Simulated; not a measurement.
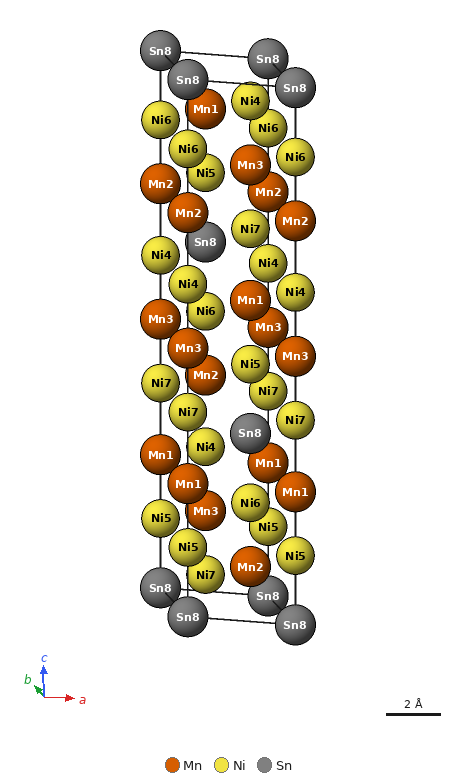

The structure as given in the input (spheres-only view of the cell 3 times as large as that of the calculation, set on its symmetry axes, seen slightly off an axis; atoms are numbered from 1 in the order of the input).

# Mn₃Ni₄Sn: single-point calculation (part 1 of 2)

System: Mn₃Ni₄Sn (8 atoms in the cell).
Method: DFT PBEsol, scalar-relativistic, plane waves, PAW, spin-polarised.

The structure derives from a Materials Project entry. It belongs to a series of runs on one base structure; here: the database's cell and atoms. Figures and captions count atoms from 1; the log counts them from 0 in places.

### Input
```yaml
crystal:
  lattice:
    - [2.0884909877, 1.205790834, 6.9426601239]
    - [-2.0884909877, 1.205790834, 6.9426601239]
    - [0.0, -2.4115816679, 6.9426601239]
  atoms:
    - { symbol: Mn, position: [0.247773, 0.247773, 0.247773], spin: 4.0 }
    - { symbol: Mn, position: [0.752227, 0.752227, 0.752227], spin: 4.0 }
    - { symbol: Mn, position: [0.5, 0.5, 0.5], spin: 4.0 }
    - { symbol: Ni, position: [0.618963, 0.618963, 0.618963], spin: 2.0 }
    - { symbol: Ni, position: [0.129025, 0.129025, 0.129025], spin: 2.0 }
    - { symbol: Ni, position: [0.870975, 0.870975, 0.870975], spin: 2.0 }
    - { symbol: Ni, position: [0.381037, 0.381037, 0.381037], spin: 2.0 }
    - { symbol: Sn, position: [0.0, 0.0, 0.0] }
basis:
  ecutwfc: 420
kpoints:
  mp_grid: { grid: [12, 12, 12] }
hamiltonian:
  xc: pbesol
scf:
  occupations: { method: gaussian, width: 0.1 }
output:
  forces: true
  stress: true
  eigenvalues: true
  populations: true
  write_density: true
  write_potential: true
  elf: true
  volumetric_format: npy
magnetization:
  spin_polarized: true
```

Launched with:
```bash
dft run input.yaml --threads 1 --pin off --max-ram 2560MiB --backend cpu --events-out ev --progress --plain --runs-dir out
```

### What the program printed
```
basis.fft_grid_basis auto: the FFT boxes are laid along the combinations [[1, -1, 0], [0, 1, 0], [0, -1, 1]] of the cell's own vectors, 4.177, 7.350 and 4.177 Å long. The dense box has 30×50×30 points. Along the cell's own vectors, as sized, it would have 50×50×50, 2.78 times as many. Of the 12 symmetry operations that the crystal satisfies within crystal.symmetry.tolerance (time reversal apart; of a slab, those that keep its plane) the dense box along the cell's own vectors carries 12, and the one as laid loses 8 of those. basis.fft_grid_basis: typed keeps the cell's own vectors: state it where this run's energies or levels are differenced outside the engine with another run's, or held beside a run that keeps those vectors. Those combinations have planes normal to reciprocal vector 3, as the cell's own vectors have. Each planar average written beside output.write_density, output.write_potential has a row for each plane of the box: 30. The volumetric files lie along those combinations, not along the cell's own vectors: a cube or XSF file states them, and fields.json those of NumPy files.
Engine: dft, x86_64-unknown-linux-gnu
Pseudopotentials: kind: paw
Pseudopotential: Mn, paw, valence charge 15, recommended cutoff 420 eV (normal), Mn.paw
Pseudopotential: Ni, paw, valence charge 18, recommended cutoff 420 eV (normal), Ni.paw
Pseudopotential: Sn, paw, valence charge 14, recommended cutoff 420 eV (normal), Sn.paw
Functional definition: PBEsol
  exchange = pbesol_x
  correlation = pbesol_c
Crystal: 8 atoms, lattice volume = 104.902 Å³
Basis set: ecut = 420 eV, 2021 PW (Γ), FFT grids on a1−a2, a2, −a2+a3, exchange–correlation on 60×100×60 points (8 copies of the dense FFT grid, shifted against one another)
Bands: 91, of which v1, the nominal top of the filled ones, is band 66 counted from 1 (65 counted from 0)
Symmetry: 12 space group operations
Space group: R-3m (ITA 166), of the structure as read, at distance tolerance 4.7e-5 Å
Magnetic group: BNS 166.97 (UNI 1327), of the structure as read, at distance tolerance 4.7e-5 Å
k-points: 189 of 1728
Non-local potential: Mn, projectors of the file, l = 0: 3, l = 1: 2, l = 2: 3, l = 3: 1
Non-local potential: Ni, projectors of the file, l = 0: 3, l = 1: 2, l = 2: 3, l = 3: 1
Non-local potential: Sn, projectors of the file, l = 0: 2, l = 1: 2, l = 2: 2, l = 3: 2
PAW form: soft (Blöchl's): semilocal exchange-correlation on the pseudo side does not see the compensation charge
PAW frozen core: Mn, regenerated for the run's functional, and the local potential with it (the file was generated under x = pbe(κ = 0.804, μ = 0.2195149727645171), c = pbe(β = 0.06672455060314922))
PAW frozen core: Ni, regenerated for the run's functional, and the local potential with it (the file was generated under x = pbe(κ = 0.804, μ = 0.2195149727645171), c = pbe(β = 0.06672455060314922))
PAW frozen core: Sn, regenerated for the run's functional, and the local potential with it (the file was generated under x = pbe(κ = 0.804, μ = 0.2195149727645171), c = pbe(β = 0.06672455060314922))
PAW one-centre angular grid: Mn, 590 points (default); XC on 64 Gauss nodes
PAW one-centre angular grid: Ni, 590 points (default); XC on 64 Gauss nodes
PAW one-centre angular grid: Sn, 590 points (default); XC on 64 Gauss nodes
Initial density: superposition of atomic densities (chi_scale 0.1, normalization cell)
Starting moments: Σ|m| = 20 μB on 7 of 8 sites
Initial wavefunctions: pseudopotential atomic-orbital guess
Functional: x = pbesol(κ = 0.804, μ = 0.12345679012345678), c = pbesol(β = 0.046)
SCF iter   1: F=—  HF=-40772.519306 eV  |F-HF|=—  |Δ(HF+E_count)|=         —  Δρ=1.22e-1 (↑1.22e-1 ↓7.99e-2)  dr2=4.14e0  dr2_m=9.29e0  M=13.299 μB ∫|m|=13.625 μB  β_m=0.30  ethr=3.10e-3  ⟨swp⟩=5.7  Hψ=113540  notcnv=0  defer=525
Mixer restart at iter 1: flushing history
preconditioner: auto → Kerker (q_TF=auto, 2.831 Å⁻¹)  [metal: Δε(μ)=0.000 eV  Ē_g=10.855 eV  σ=0.100 eV  W_gap=0.00  n_scr=36 (ndim 8)  ℏωp=31.4 eV  f_vac=0.000  D(μ)=8.15/eV (n_scr^D=104)]
spin=Collinear: Kerker preconditioning applied to the charge; magnetization (m = ρ↑ − ρ↓) channel mixes plain (no charge-response kernel on spin).
SCF iter   2: F=—  HF=-40771.792606 eV  |F-HF|=—  |Δ(HF+E_count)|=   7.27e-1  Δρ=9.10e-2 (↑6.91e-2 ↓9.10e-2)  dr2=2.13e0  dr2_m=6.00e0  M=13.223 μB ∫|m|=13.622 μB  β_m=0.63  ethr=3.10e-3  ⟨swp⟩=2.0  Hψ=44282  notcnv=0  defer=4709
SCF iter   3: F=—  HF=-40775.764427 eV  |F-HF|=—  |Δ(HF+E_count)|=    3.97e0  Δρ=4.22e-2 (↑4.22e-2 ↓2.54e-2)  dr2=9.35e-1  dr2_m=9.86e-1  M=13.034 μB ∫|m|=13.538 μB  β_m=0.78  ethr=1.63e-3  ⟨swp⟩=3.1  Hψ=62148  notcnv=0  defer=4710
SCF iter   4: F=—  HF=-40776.791292 eV  |F-HF|=—  |Δ(HF+E_count)|=    1.03e0  Δρ=4.74e-2 (↑2.62e-2 ↓4.74e-2)  dr2=3.98e0  dr2_m=1.92e-1  M=12.390 μB ∫|m|=12.976 μB  β_m=0.64  ethr=7.13e-4  ⟨swp⟩=3.0  Hψ=74072  notcnv=0  defer=4673
SCF iter   5: F=—  HF=-40776.193147 eV  |F-HF|=—  |Δ(HF+E_count)|=   5.98e-1  Δρ=6.61e-3 (↑6.61e-3 ↓5.02e-3)  dr2=1.99e-1  dr2_m=6.64e-3  M=12.626 μB ∫|m|=13.206 μB  β_m=0.69  ethr=7.13e-4  ⟨swp⟩=3.0  Hψ=65199  notcnv=0  defer=4673
SCF iter   6: F=—  HF=-40776.162134 eV  |F-HF|=—  |Δ(HF+E_count)|=   3.10e-2  Δρ=5.26e-3 (↑4.07e-3 ↓5.26e-3)  dr2=5.59e-2  dr2_m=1.80e-3  M=12.651 μB ∫|m|=13.205 μB  β_m=0.85  ethr=1.52e-4  ⟨swp⟩=2.1  Hψ=47874  notcnv=0  defer=4762
SCF iter   7: F=—  HF=-40776.175661 eV  |F-HF|=—  |Δ(HF+E_count)|=   1.35e-2  Δρ=8.63e-3 (↑3.56e-3 ↓8.63e-3)  dr2=9.68e-2  dr2_m=7.26e-3  M=12.688 μB ∫|m|=13.239 μB  β_m=0.64  ethr=4.27e-5  ⟨swp⟩=2.0  Hψ=60254  notcnv=0  defer=4762
SCF iter   8: F=—  HF=-40776.164185 eV  |F-HF|=—  |Δ(HF+E_count)|=   1.15e-2  Δρ=1.82e-3 (↑6.77e-4 ↓1.82e-3)  dr2=4.26e-3  dr2_m=9.22e-4  M=12.689 μB ∫|m|=13.239 μB  β_m=0.70  ethr=4.27e-5  ⟨swp⟩=2.0  Hψ=49808  notcnv=0  defer=4762
SCF iter   9: F=—  HF=-40776.163545 eV  |F-HF|=—  |Δ(HF+E_count)|=   6.40e-4  Δρ=8.17e-4 (↑4.52e-4 ↓8.17e-4)  dr2=9.93e-4  dr2_m=6.67e-5  M=12.685 μB ∫|m|=13.235 μB  β_m=0.83  ethr=3.25e-6  ⟨swp⟩=2.0  Hψ=44880  notcnv=0  defer=4762
SCF iter  10: F=—  HF=-40776.163760 eV  |F-HF|=—  |Δ(HF+E_count)|=   2.16e-4  Δρ=4.35e-4 (↑4.35e-4 ↓3.64e-4)  dr2=3.70e-4  dr2_m=3.73e-5  M=12.683 μB ∫|m|=13.233 μB  β_m=0.70  ethr=7.58e-7  ⟨swp⟩=2.0  Hψ=47581  notcnv=0  defer=4758
SCF iter  11: F=—  HF=-40776.163742 eV  |F-HF|=—  |Δ(HF+E_count)|=   1.81e-5  Δρ=1.61e-4 (↑8.53e-5 ↓1.61e-4)  dr2=3.85e-5  dr2_m=4.03e-6  M=12.683 μB ∫|m|=13.233 μB  β_m=0.78  ethr=2.82e-7  ⟨swp⟩=2.2  Hψ=46548  notcnv=0  defer=4757
SCF iter  12: F=—  HF=-40776.163742 eV  |F-HF|=—  |Δ(HF+E_count)|=   5.45e-7  Δρ=8.81e-5 (↑5.08e-5 ↓8.81e-5)  dr2=1.40e-5  dr2_m=4.52e-7  M=12.684 μB ∫|m|=13.234 μB  β_m=0.87  ethr=2.94e-8  ⟨swp⟩=2.0  Hψ=43654  notcnv=0  defer=4757
SCF iter  13: F=—  HF=-40776.163742 eV  |F-HF|=—  |Δ(HF+E_count)|=   4.52e-8  Δρ=4.80e-5 (↑3.20e-5 ↓4.80e-5)  dr2=4.53e-6  dr2_m=1.83e-7  M=12.684 μB ∫|m|=13.234 μB  β_m=0.74  ethr=1.07e-8  ⟨swp⟩=2.0  Hψ=45087  notcnv=0  defer=4757
SCF iter  14: F=—  HF=-40776.163741 eV  |F-HF|=—  |Δ(HF+E_count)|=   9.52e-7  Δρ=1.58e-5 (↑1.58e-5 ↓5.67e-6)  dr2=3.21e-7  dr2_m=3.87e-8  M=12.684 μB ∫|m|=13.234 μB  β_m=0.72  ethr=3.46e-9  ⟨swp⟩=2.0  Hψ=41201  notcnv=0  defer=4757
SCF iter  15: F=—  HF=-40776.163741 eV  |F-HF|=—  |Δ(HF+E_count)|=   2.77e-8  Δρ=4.36e-6 (↑3.27e-6 ↓4.36e-6)  dr2=3.54e-8  dr2_m=3.53e-9  M=12.684 μB ∫|m|=13.234 μB  β_m=0.86  ethr=2.45e-10  ⟨swp⟩=2.1  Hψ=43219  notcnv=0  defer=4757
SCF iter  16: F=—  HF=-40776.163741 eV  |F-HF|=—  |Δ(HF+E_count)|=   1.35e-8  Δρ=3.52e-6 (↑2.17e-6 ↓3.52e-6)  dr2=2.26e-8  dr2_m=1.50e-9  M=12.684 μB ∫|m|=13.234 μB  β_m=0.91  ethr=2.70e-11  ⟨swp⟩=2.0  Hψ=43129  notcnv=0  defer=4757
SCF iter  17: F=-40776.163741 eV  HF=-40776.163741 eV  |F-HF|=2.48e-9  |Δ(HF+E_count)|=  6.77e-10  Δρ=1.14e-6 (↑8.32e-7 ↓1.14e-6)  dr2=2.92e-9  dr2_m=2.20e-10  M=12.684 μB ∫|m|=13.234 μB  ethr=1.72e-11  ⟨swp⟩=12.2  Hψ=246103  notcnv=0
SCF 1 converged in 17 iterations: F = -40776.163741 eV  dr2 = 2.92e-9
  greatest PAW one-centre occupation: 1.002 electrons in one spin orbital (limit 2), on the Mn atom at site 1 (counted from 0), in its partial waves of l = 1
```

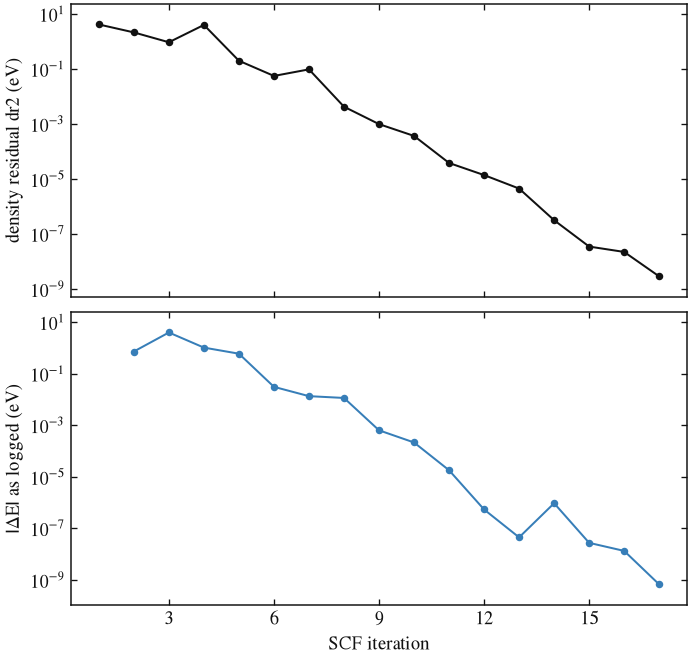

Convergence of the self-consistent field: density residual dr2 and size of the energy change against the SCF iteration. The residual comes down, with one marked jump up, by a factor of about 4, at step 4.

```
WARN: an SCF from ferrimagnetic starting moments (4.00, 4.00, -4.00, 2.00, 2.00, 2.00, 2.00, 0.00 Bohr magnetons, atom by atom) was not made, by what the run has read of turns of its moments that order reads lower: the deck asks for what bars it, or types moments that do (magnetization.spin_polarized, in the input reference, names some of the keys), or the run goes by scf.lower_state_search: light, the default, which as a rule tries one only behind a close that has lost an order of both signs, or on which an open d or half-filled 4f shell of a PAW file has lost a moment that was set nearer to Hund's than to what is left; or, under a Hubbard U, one that names an f shell that the input leaves bare beside given moments, or a larger moment for a shell of low spin that is given one. standard, with a start from the atoms, tries one behind each close (in a relaxation, ahead of its steps or at their end). To set out from that order, type those moments (crystal.atoms[].spin; where shells were raised to Hund's moment, beside crystal.symmetry.detect: false) under scf.lower_state_search: light. The bands of the close that named these starting moments, or of the one ahead of a search that led to it (under cold or Methfessel-Paxton smearing those of the Gaussian ahead of it) read a cost of -11.85 meV for the turn to them, carried on from a small turn (-11.85 by the pairs of d shells alone)
SCF converged after 17 iterations
Magnetization: 12.6843 μB (71.8422 up, 59.1578 down)
Absolute magnetization: 13.2385 μB (∫|ρ↑−ρ↓|, with the PAW one-centre terms)
Spin contamination: 0.3517 ħ² per cell (⟨S²⟩ above its minimum at these occupations)
Per-site moments (μB) at R_I (Å): [(3.4045534732005223, 1.0202284179361856), (3.404553473200523, 1.0202284179361856), (3.435547874178402, 1.022075599445401), (0.3692802925533101, 1.0220755994454012), (0.662059057681618, 1.0202284179361856), (0.6620590576816174, 1.0202284179361856), (0.3692802925533113, 1.022075599445401), (-0.031980941905551445, 1.0758984971556051)]
Free energy (F): -40776.163741 eV
Harris-Foulkes:  -40776.163741 eV  (|F-HF|=2.48e-9)
Internal energy: -40776.139481 eV  (E = F + TS)
E sigma→0 (E₀):  -40776.151611 eV
Entropy (-TS):   -0.024260 eV (-3.032 meV/atom)
Fermi energy:    16.675802 eV
--- Per-component energies (eV) ---
  E_band       = -1876.108283
  E_kinetic    = 2231.056838
  E_local      = -20989.208301  (includes V_loc(G=0)·N_el)
  E_nonlocal   = 3268.448057
  E_hartree    = 8977.701851
  E_xc         = -1052.144081
  E_vxc        = -965.116926  (∫ρ·V_xc dr)
  E_paw        = -14277.419158  (= ΣΔE_a)
  E_vpaw       = -3376.695035  (= ΣTr[D̂ρ^β])
  E_aug_tail   = 0.002014  (compensation charges beyond the density's cutoff)
  E_ewald      = -18936.159646
  E_core_change = 1.582946  (= ΣΔE_core)
  E_smearing   = -0.024260  (= −TS)
  E_closure    = -0.000000  (closes the sum)
  Σ components = -40776.163741   (vs F -40776.163741, Δ=0.00e0)
```

Time and hardware: the PBEsol single point behind this (8 atoms in its input) took 4.9 min of wall time on one thread (processor not recorded). The program was a development build.
